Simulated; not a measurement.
# Vibrational modes of SbAs

SbAs, trigonal, space group R3m (No. 160). Drawn are two of the zone-centre modes. The arrows give direction and relative size of each atom's displacement. Modes computed with RPBE by linear response (a plane-wave cutoff of 420 eV and 15 × 15 × 15 k-points), at the computed lattice constants.

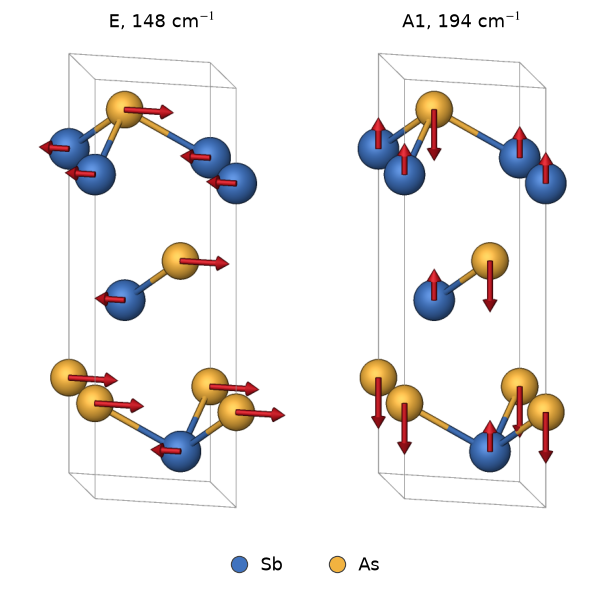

- The E mode at 148 cm⁻¹ is twofold, so the motion can also point elsewhere; in it the As and Sb atoms move against each other, As 1.6 times as far as Sb, the inverse of their mass ratio.
- The A1 mode at 194 cm⁻¹: the As and Sb atoms move against each other, As 1.6 times as far as Sb, the inverse of their mass ratio.

Run time: 69 s on 8 threads of Intel Xeon Platinum 8259CL at 2.50GHz (Skylake/Cascade Lake), shared host (DFPT phonons, RPBE, SbAs, 2 atoms, k-mesh 15×15×15, cutoff 420 eV).
